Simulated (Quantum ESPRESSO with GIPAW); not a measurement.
# Parts of the ⁸⁹Y shielding in Y₂SiO₅

Y₂SiO₅ (space group P2₁/c, No. 14). Shieldings were computed by the GIPAW method with PBEsol in Quantum ESPRESSO, after atoms and cell had been relaxed. The method adds up four parts: the currents of the core electrons, of the valence electrons as smooth waves, and two corrections for what these waves miss close to the nucleus, one diamagnetic and one paramagnetic.

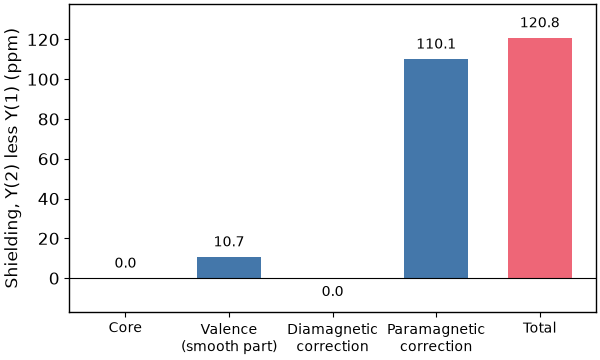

| site | neighbours | core | valence | diamagnetic corr. | paramagnetic corr. | shielding (ppm) |
| --- | --- | --- | --- | --- | --- | --- |
| Y(1) | seven O at 2.21 to 2.51 Å | 3553.1 | 56.5 | −28.2 | −1201.5 | 2379.8 |
| Y(2) | eight O at 2.24 to 2.64 Å | 3553.1 | 67.2 | −28.2 | −1091.4 | 2500.6 |

Y(2) is shielded by 120.8 ppm more than Y(1). Most of this, 110.1 ppm, comes from the paramagnetic correction. The core part is that of the free atom and so the same on both. Paramagnetic currents need empty states that the field can mix in, so they answer to bonding far more than diamagnetic ones do.

Measured cost of this study's runs, whether or not they are used above (PBEsol, Y2SiO5, 32 atoms, k-mesh 2×2×2, cutoff 55 Ry), all on 4 MPI ranks of Arm Neoverse V1, shared host:

| program | run | wall time |
| --- | --- | --- |
| Quantum ESPRESSO's pw.x | SCF | 4.9 min |
| Quantum ESPRESSO's gipaw.x | NMR shieldings | 39 min |

Each time is that of one step. Some steps read the files of earlier runs, which need not all be listed here.

[This study's Quantum ESPRESSO runs used a patched development version (8.0dev).]
